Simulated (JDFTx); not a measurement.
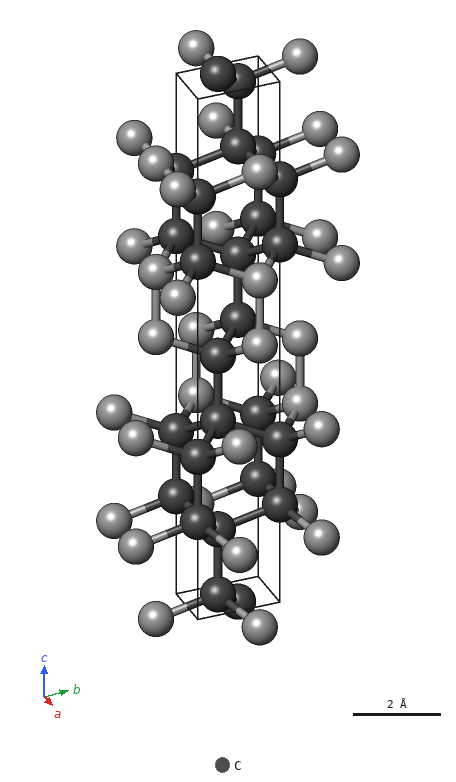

Figure 1. The input geometry (ball-and-stick view of the cell of the calculation, seen slightly off an axis; neighbours outside the cell are drawn fainter). An atom can appear more than once, as a periodic image. Near neighbours in the periodic cell (some may lie outside the picture): C has 4 C at 1.54 Å.

**Geometry relaxation of C (part 1 of 3)**

System: C (12 atoms in the cell).
Method: Kohn-Sham DFT of a periodic cell, r2SCAN, SG15-PBE-1.2, no spin polarisation (JDFTx 1.7.0 (patched build)).

The structure derives from an entry of the Crystallography Open Database.

The input:
```
lattice \
    4.7660782589    -2.3830391295     0.0000000000 \
    0.0000000000     4.1275448487     0.0000000000 \
    0.0000000000     0.0000000000    23.3488890780
coords-type Lattice
ion C      0.6666666667     0.3333333333     0.3541700000 1
ion C      0.3333333333     0.6666666667     0.8541700000 1
ion C      0.6666666667     0.3333333333     0.1458300000 1
ion C      0.3333333333     0.6666666667     0.6458300000 1
ion C      0.6666666667     0.3333333333     0.4791700000 1
ion C      0.3333333333     0.6666666667     0.9791700000 1
ion C      0.6666666667     0.3333333333     0.0208300000 1
ion C      0.3333333333     0.6666666667     0.5208300000 1
ion C      0.0000000000     0.0000000000     0.8125000000 1
ion C      0.0000000000     0.0000000000     0.3125000000 1
ion C      0.0000000000     0.0000000000     0.6875000000 1
ion C      0.0000000000     0.0000000000     0.1875000000 1

ion-species pseudo/C.upf
elec-cutoff 50 400
elec-ex-corr mgga-x-r2scan mgga-c-r2scan
kpoint-folding 5 5 1
elec-smearing Fermi 0.0018374661
elec-n-bands 32
electronic-SCF nIterations 100 energyDiffThreshold 1e-09
electronic-minimize nIterations 30 energyDiffThreshold 1e-7
forces-output-coords Cartesian
lattice-minimize nIterations 40 energyDiffThreshold 1e-6

dump-name run.$VAR
dump End Ecomponents EigStats BandEigs Kpoints Forces Stress
```

Run on 1 thread of Intel Xeon @ 2.50GHz (Skylake/Cascade Lake), 189 GiB of memory available, shared host.

Launch command:
```bash
jdftx -c 1 -i C.in -o C.out
```

What the program printed:
```
*************** JDFTx 1.7.0 (patched build) ***************

Input parsed successfully to the following command list (including defaults):
[... the input with its defaults ...]

---------- Setting up symmetries ----------

Found 24 point-group symmetries of the bravais lattice
Found 24 space-group symmetries with basis
Applied RMS atom displacement 2.24675e-10 bohrs to make symmetries exact.

---------- Initializing the Grid ----------
R =
[      4.76608     -2.38304            0  ]
[            0      4.12754            0  ]
[            0            0      23.3489  ]
unit cell volume = 459.324
G =
[    1.31831   0.761129         -0  ]
[          0    1.52226          0  ]
[          0         -0     0.2691  ]
Minimum fftbox size, Smin = [  44  44  212  ]
Chosen fftbox size, S = [  48  48  216  ]

---------- Initializing tighter grid for wavefunction operations ----------
R =
[      4.76608     -2.38304            0  ]
[            0      4.12754            0  ]
[            0            0      23.3489  ]
unit cell volume = 459.324
G =
[    1.31831   0.761129         -0  ]
[          0    1.52226          0  ]
[          0         -0     0.2691  ]
Minimum fftbox size, Smin = [  32  32  152  ]
Chosen fftbox size, S = [  32  32  160  ]

---------- Exchange Correlation functional ----------
Initialized LibXC exchange functional 'Re-regularized SCAN exchange by Furness et al'
Initialized LibXC correlation functional 'Re-regularized SCAN correlation by Furness et al'

---------- Setting up pseudopotentials ----------
Width of ionic core gaussian charges (only for fluid interactions / plotting) set to 0

Reading pseudopotential file 'pseudo/C.upf':
  'C' pseudopotential, 'PBE' functional
  Generated using ONCVPSP code by D. R. Hamann
  4 valence electrons, 0 orbitals, 4 projectors, 602 radial grid points, with lMax = 1
  Core radius for overlap checks: 1.23 bohrs.

Initialized 1 species with 12 total atoms.

Folded 1 k-points by 5x5x1 to 25 k-points.

---------- Setting up k-points, bands, fillings ----------
Reduced to 5 k-points under symmetry.
Computing the number of bands and number of electrons
Calculating initial fillings.
nElectrons:  48.000000   nBands: 32   nStates: 5

----- Setting up reduced wavefunction bases (one per k-point) -----
average nbasis = 7757.400 , ideal nbasis = 7756.543

---------- Setting up ewald sum ----------
Optimum gaussian width for ewald sums = 2.034321 bohr.
Real space sum over 845 unit cells with max indices [  6  6  2  ]
Reciprocal space sum over 4719 terms with max indices [  5  5  19  ]

---------- Allocating electronic variables ----------
Initializing wave functions:  (No orbitals for LCAO)  bandwidth-limited random numbers

--------- Lattice Minimization ---------

Setting the auxilliary hamiltonian equal to the subspace hamiltonian.

-------- Electronic minimization -----------
Will mix electronic and kinetic density at each iteration.
	FillingsUpdate:  mu: +0.913969938  nElectrons: 48.000000
	FillingsUpdate:  mu: +0.571366958  nElectrons: 48.000000
SCF: Cycle:  0   F: -67.189164620923606   dF: -1.552e+01   |Residual|: 3.418e+00   |deigs|: 3.705e-01
	FillingsUpdate:  mu: +0.537263664  nElectrons: 48.000000
SCF: Cycle:  1   F: -67.967804138272342   dF: -7.786e-01   |Residual|: 2.971e+00   |deigs|: 4.757e-02
	FillingsUpdate:  mu: +0.574559773  nElectrons: 48.000000
SCF: Cycle:  2   F: -68.188692281236825   dF: -2.209e-01   |Residual|: 1.417e+00   |deigs|: 6.266e-02
	FillingsUpdate:  mu: +0.573830605  nElectrons: 48.000000
SCF: Cycle:  3   F: -68.196864427201390   dF: -8.172e-03   |Residual|: 1.402e+00   |deigs|: 3.839e-03
	FillingsUpdate:  mu: -0.328927215  nElectrons: 48.000000
SCF: Cycle:  4   F: +500.849209719691487   dF: +5.690e+02   |Residual|: 1.384e+02   |deigs|: 5.794e+01
	FillingsUpdate:  mu: +0.676587912  nElectrons: 48.000000
SCF: Cycle:  5   F: +287.587141651019408   dF: -2.133e+02   |Residual|: 7.479e+01   |deigs|: 5.199e+01
	FillingsUpdate:  mu: +0.678630473  nElectrons: 48.000000
SCF: Cycle:  6   F: +135.776710148479111   dF: -1.518e+02   |Residual|: 6.740e+01   |deigs|: 1.588e+01
	FillingsUpdate:  mu: +0.689540003  nElectrons: 48.000000
SCF: Cycle:  7   F: +19.695459557522543   dF: -1.161e+02   |Residual|: 3.366e+01   |deigs|: 1.664e+01
	FillingsUpdate:  mu: -0.074012770  nElectrons: 48.000000
SCF: Cycle:  8   F: +550.105019039698618   dF: +5.304e+02   |Residual|: 1.794e+02   |deigs|: 1.735e+02
	FillingsUpdate:  mu: +0.845457516  nElectrons: 48.000000
SCF: Cycle:  9   F: +132.400934826758913   dF: -4.177e+02   |Residual|: 5.564e+01   |deigs|: 1.770e+02
	FillingsUpdate:  mu: +0.691072533  nElectrons: 48.000000
[... 41 further cycles ...]
SCF: Cycle: 51   F: -68.244201768695277   dF: -1.784e-05   |Residual|: 1.267e-02   |deigs|: 1.496e-04
	FillingsUpdate:  mu: +0.605677309  nElectrons: 48.000000
SCF: Cycle: 52   F: -68.244203049420761   dF: -1.281e-06   |Residual|: 8.408e-03   |deigs|: 8.150e-05
	FillingsUpdate:  mu: +0.605656351  nElectrons: 48.000000
SCF: Cycle: 53   F: -68.244204171198078   dF: -1.122e-06   |Residual|: 4.375e-03   |deigs|: 7.002e-05
	FillingsUpdate:  mu: +0.605653629  nElectrons: 48.000000
SCF: Cycle: 54   F: -68.244204718718137   dF: -5.475e-07   |Residual|: 1.223e-03   |deigs|: 5.461e-05
	FillingsUpdate:  mu: +0.605649617  nElectrons: 48.000000
SCF: Cycle: 55   F: -68.244204793621378   dF: -7.490e-08   |Residual|: 7.433e-04   |deigs|: 4.953e-05
	FillingsUpdate:  mu: +0.605643344  nElectrons: 48.000000
SCF: Cycle: 56   F: -68.244204833726684   dF: -4.011e-08   |Residual|: 2.026e-04   |deigs|: 5.159e-05
	FillingsUpdate:  mu: +0.605644060  nElectrons: 48.000000
SCF: Cycle: 57   F: -68.244204839503595   dF: -5.777e-09   |Residual|: 9.373e-05   |deigs|: 5.178e-05
	FillingsUpdate:  mu: +0.605644209  nElectrons: 48.000000
SCF: Cycle: 58   F: -68.244204840971520   dF: -1.468e-09   |Residual|: 2.280e-05   |deigs|: 5.985e-05
	FillingsUpdate:  mu: +0.605644166  nElectrons: 48.000000
SCF: Cycle: 59   F: -68.244204841570919   dF: -5.994e-10   |Residual|: 9.318e-06   |deigs|: 6.371e-05
	FillingsUpdate:  mu: +0.605644213  nElectrons: 48.000000
SCF: Cycle: 60   F: -68.244204841840002   dF: -2.691e-10   |Residual|: 5.299e-06   |deigs|: 7.084e-05
SCF: Converged (|Delta E|<1.000000e-09 for 2 iters).

Setting wave functions to eigenvectors of Hamiltonian
# Lattice vectors:
R =
[      4.76608     -2.38304            0  ]
[            0      4.12754            0  ]
[            0            0      23.3489  ]
unit cell volume = 459.324

# Strain tensor in Cartesian coordinates:
[            0            0            0  ]
[            0            0            0  ]
[            0            0            0  ]

# Stress tensor in Cartesian coordinates [Eh/a0^3]:
[  0.000151399            0            0  ]
[            0  0.000151399            0  ]
[            0            0 -0.000100687  ]

# Ionic positions in lattice coordinates:
ion C   0.666666666666667   0.333333333333333   0.354170000000000 1
ion C   0.333333333333333   0.666666666666667   0.854170000000000 1
ion C   0.666666666666667   0.333333333333333   0.145830000000000 1
ion C   0.333333333333333   0.666666666666667   0.645830000000000 1
ion C   0.666666666666667   0.333333333333333   0.479170000000000 1
ion C   0.333333333333333   0.666666666666667   0.979170000000000 1
ion C   0.666666666666667   0.333333333333333   0.020830000000000 1
ion C   0.333333333333333   0.666666666666667   0.520830000000000 1
ion C   0.000000000000000  -0.000000000000000   0.812500000000000 1
ion C  -0.000000000000000   0.000000000000000   0.312500000000000 1
ion C   0.000000000000000  -0.000000000000000   0.687500000000000 1
ion C  -0.000000000000000   0.000000000000000   0.187500000000000 1

# Forces in Cartesian coordinates:
force C   0.000000000000000   0.000000000000000   0.006503445535686 1
force C  -0.000000000000000  -0.000000000000000   0.006503445535686 1
force C   0.000000000000000   0.000000000000000  -0.006503445535686 1
force C  -0.000000000000000  -0.000000000000000  -0.006503445535686 1
force C  -0.000000000000000  -0.000000000000000  -0.000511461025295 1
force C   0.000000000000000   0.000000000000000  -0.000511461025295 1
force C  -0.000000000000000  -0.000000000000000   0.000511461025295 1
force C   0.000000000000000   0.000000000000000   0.000511461025295 1
force C  -0.000000000000000   0.000000000000000   0.007254040588514 1
force C  -0.000000000000000  -0.000000000000000   0.007254040588514 1
force C   0.000000000000000  -0.000000000000000  -0.007254040588514 1
force C  -0.000000000000000  -0.000000000000000  -0.007254040588514 1

# Energy components:
   Eewald =      -76.6856351703163739
       EH =        5.8484647427972600
     Eloc =      -27.9692874433067722
      Enl =        1.8678003633183675
      Exc =      -21.2552095545673758
       KE =       49.9496622202348846
-------------------------------------
     Etot =      -68.2442048418400020
       TS =        0.0000000000000047
-------------------------------------
        F =      -68.2442048418400020

LatticeMinimize: Iter:   0  F: -68.244204841840002  |grad|_K:  2.406e-02

-------- Electronic minimization -----------
Will mix electronic and kinetic density at each iteration.
	FillingsUpdate:  mu: +0.605644213  nElectrons: 48.000000
	FillingsUpdate:  mu: +0.608353090  nElectrons: 48.000000
SCF: Cycle:  0   F: -68.239575192457522   dF: +1.341e-03   |Residual|: 7.028e-02   |deigs|: 2.470e-04
	FillingsUpdate:  mu: +0.608268455  nElectrons: 48.000000
SCF: Cycle:  1   F: -68.243342131234357   dF: -3.767e-03   |Residual|: 3.064e-02   |deigs|: 1.834e-03
	FillingsUpdate:  mu: +0.607933352  nElectrons: 48.000000
[... 11 further cycles ...]
SCF: Cycle: 13   F: -68.244669217080343   dF: -4.506e-10   |Residual|: 4.184e-05   |deigs|: 3.970e-05
	FillingsUpdate:  mu: +0.607845521  nElectrons: 48.000000
SCF: Cycle: 14   F: -68.244669217343855   dF: -2.635e-10   |Residual|: 1.985e-05   |deigs|: 3.549e-05
SCF: Converged (|Delta E|<1.000000e-09 for 2 iters).

Setting wave functions to eigenvectors of Hamiltonian
# Lattice vectors:
R =
[      4.76051     -2.38026            0  ]
[  6.74427e-14      4.12272            0  ]
[            0            0       23.367  ]
unit cell volume = 458.608

# Strain tensor in Cartesian coordinates:
[  -0.00116814  1.41568e-14            0  ]
[  1.41506e-14  -0.00116814            0  ]
[            0            0  0.000776866  ]

# Stress tensor in Cartesian coordinates [Eh/a0^3]:
[  9.98291e-05            0            0  ]
[            0  9.98291e-05            0  ]
[            0            0 -6.34899e-05  ]

# Ionic positions in lattice coordinates:
ion C   0.666666666666667   0.333333333333333   0.354448533403194 1
ion C   0.333333333333333   0.666666666666667   0.854448533403194 1
ion C   0.666666666666667   0.333333333333333   0.145551466596806 1
ion C   0.333333333333333   0.666666666666667   0.645551466596806 1
ion C   0.666666666666667   0.333333333333333   0.479148094845387 1
ion C   0.333333333333333   0.666666666666667   0.979148094845387 1
ion C   0.666666666666667   0.333333333333333   0.020851905154613 1
ion C   0.333333333333333   0.666666666666667   0.520851905154613 1
ion C   0.000000000000000  -0.000000000000000   0.812810680331055 1
ion C  -0.000000000000000   0.000000000000000   0.312810680331055 1
ion C   0.000000000000000  -0.000000000000000   0.687189319668945 1
ion C  -0.000000000000000   0.000000000000000   0.187189319668945 1

# Forces in Cartesian coordinates:
force C   0.000000000000000  -0.000000000000000   0.004375716515086 1
force C   0.000000000000000   0.000000000000000   0.004375716515086 1
force C   0.000000000000000   0.000000000000000  -0.004375716515086 1
force C  -0.000000000000000  -0.000000000000000  -0.004375716515086 1
force C  -0.000000000000000  -0.000000000000000   0.000631122739126 1
force C   0.000000000000000  -0.000000000000000   0.000631122739126 1
force C  -0.000000000000000  -0.000000000000000  -0.000631122739126 1
force C   0.000000000000000  -0.000000000000000  -0.000631122739126 1
force C   0.000000000000000   0.000000000000000   0.003727561615775 1
force C  -0.000000000000000   0.000000000000000   0.003727561615775 1
force C  -0.000000000000000   0.000000000000000  -0.003727561615775 1
force C   0.000000000000000   0.000000000000000  -0.003727561615775 1

# Energy components:
   Eewald =      -76.7255506276345898
       EH =        5.8435084886776156
     Eloc =      -27.9447539226619810
      Enl =        1.8648524148881811
      Exc =      -21.2628507065105623
       KE =       49.9801251358974810
-------------------------------------
     Etot =      -68.2446692173438549
       TS =        0.0000000000000047
-------------------------------------
        F =      -68.2446692173438549

LatticeMinimize: Iter:   1  F: -68.244669217343855  |grad|_K:  1.478e-02  alpha:  1.000e+00  linmin: -2.485e-01

-------- Electronic minimization -----------
Will mix electronic and kinetic density at each iteration.
	FillingsUpdate:  mu: +0.607845521  nElectrons: 48.000000
	FillingsUpdate:  mu: +0.610731973  nElectrons: 48.000000
SCF: Cycle:  0   F: -68.235945256249977   dF: +2.552e-03   |Residual|: 9.010e-02   |deigs|: 3.480e-04
	FillingsUpdate:  mu: +0.611174723  nElectrons: 48.000000
SCF: Cycle:  1   F: -68.242459036275847   dF: -6.514e-03   |Residual|: 4.069e-02   |deigs|: 2.619e-03
	FillingsUpdate:  mu: +0.610998329  nElectrons: 48.000000
[... 11 further cycles ...]
SCF: Cycle: 13   F: -68.244953340228790   dF: -9.420e-10   |Residual|: 3.181e-05   |deigs|: 1.312e-05
	FillingsUpdate:  mu: +0.610919697  nElectrons: 48.000000
SCF: Cycle: 14   F: -68.244953341085193   dF: -8.564e-10   |Residual|: 1.523e-05   |deigs|: 3.207e-05
SCF: Converged (|Delta E|<1.000000e-09 for 2 iters).

Setting wave functions to eigenvectors of Hamiltonian
# Lattice vectors:
R =
[      4.75175     -2.37587            0  ]
[  1.73235e-13      4.11513            0  ]
[            0            0      23.3932  ]
unit cell volume = 457.432

# Strain tensor in Cartesian coordinates:
[  -0.00300697  3.64785e-14            0  ]
[  3.63476e-14  -0.00300697            0  ]
[            0            0   0.00189797  ]

# Stress tensor in Cartesian coordinates [Eh/a0^3]:
[  1.80923e-05            0            0  ]
[            0  1.80923e-05            0  ]
[            0            0 -1.33839e-05  ]

# Ionic positions in lattice coordinates:
ion C   0.666666666666667   0.333333333333333   0.354905932836099 1
ion C   0.333333333333333   0.666666666666667   0.854905932836099 1
ion C   0.666666666666667   0.333333333333333   0.145094067163901 1
ion C   0.333333333333333   0.666666666666667   0.645094067163901 1
ion C   0.666666666666667   0.333333333333333   0.479306538988362 1
ion C   0.333333333333333   0.666666666666667   0.979306538988362 1
ion C   0.666666666666667   0.333333333333333   0.020693461011638 1
ion C   0.333333333333333   0.666666666666667   0.520693461011638 1
ion C   0.000000000000000  -0.000000000000000   0.813090984214488 1
ion C  -0.000000000000000   0.000000000000000   0.313090984214488 1
ion C   0.000000000000000  -0.000000000000000   0.686909015785512 1
ion C  -0.000000000000000   0.000000000000000   0.186909015785512 1

# Forces in Cartesian coordinates:
force C   0.000000000000000   0.000000000000000   0.000176342006648 1
force C  -0.000000000000000  -0.000000000000000   0.000176342006648 1
force C   0.000000000000000   0.000000000000000  -0.000176342006648 1
force C   0.000000000000000  -0.000000000000000  -0.000176342006648 1
force C   0.000000000000000   0.000000000000000  -0.001265293137298 1
force C   0.000000000000000   0.000000000000000  -0.001265293137298 1
force C  -0.000000000000000   0.000000000000000   0.001265293137298 1
force C  -0.000000000000000  -0.000000000000000   0.001265293137298 1
force C  -0.000000000000000   0.000000000000000   0.001784599863315 1
force C   0.000000000000000   0.000000000000000   0.001784599863315 1
force C  -0.000000000000000  -0.000000000000000  -0.001784599863315 1
force C  -0.000000000000000   0.000000000000000  -0.001784599863315 1

# Energy components:
   Eewald =      -76.7882813044370351
       EH =        5.8379789125537815
     Eloc =      -27.9105696234276479
      Enl =        1.8599913374410502
      Exc =      -21.2755714557150633
       KE =       50.0314987924997325
-------------------------------------
     Etot =      -68.2449533410851927
       TS =        0.0000000000000047
-------------------------------------
        F =      -68.2449533410851927

LatticeMinimize: Iter:   2  F: -68.244953341085193  |grad|_K:  4.711e-03  alpha:  1.000e+00  linmin: -1.991e-01

-------- Electronic minimization -----------
Will mix electronic and kinetic density at each iteration.
	FillingsUpdate:  mu: +0.610919697  nElectrons: 48.000000
	FillingsUpdate:  mu: +0.611886280  nElectrons: 48.000000
SCF: Cycle:  0   F: -68.244624844508351   dF: -3.467e-04   |Residual|: 2.630e-02   |deigs|: 4.134e-05
	FillingsUpdate:  mu: +0.611796080  nElectrons: 48.000000
SCF: Cycle:  1   F: -68.244895811142996   dF: -2.710e-04   |Residual|: 1.235e-02   |deigs|: 4.132e-04
	FillingsUpdate:  mu: +0.611707516  nElectrons: 48.000000
[... 9 further cycles ...]
SCF: Cycle: 11   F: -68.244968027954272   dF: -9.723e-10   |Residual|: 1.846e-05   |deigs|: 1.441e-05
	FillingsUpdate:  mu: +0.611697852  nElectrons: 48.000000
SCF: Cycle: 12   F: -68.244968028281050   dF: -3.268e-10   |Residual|: 1.024e-05   |deigs|: 9.791e-06
SCF: Converged (|Delta E|<1.000000e-09 for 2 iters).

Setting wave functions to eigenvectors of Hamiltonian
# Lattice vectors:
R =
[      4.75015     -2.37508            0  ]
[   1.9236e-13      4.11375            0  ]
[            0            0      23.3986  ]
unit cell volume = 457.231

# Strain tensor in Cartesian coordinates:
[  -0.00334124   4.0301e-14            0  ]
[  4.03602e-14  -0.00334124            0  ]
[            0            0   0.00212973  ]

# Stress tensor in Cartesian coordinates [Eh/a0^3]:
[  3.05365e-06            0            0  ]
[            0  3.05365e-06            0  ]
[            0            0 -4.27258e-06  ]
```
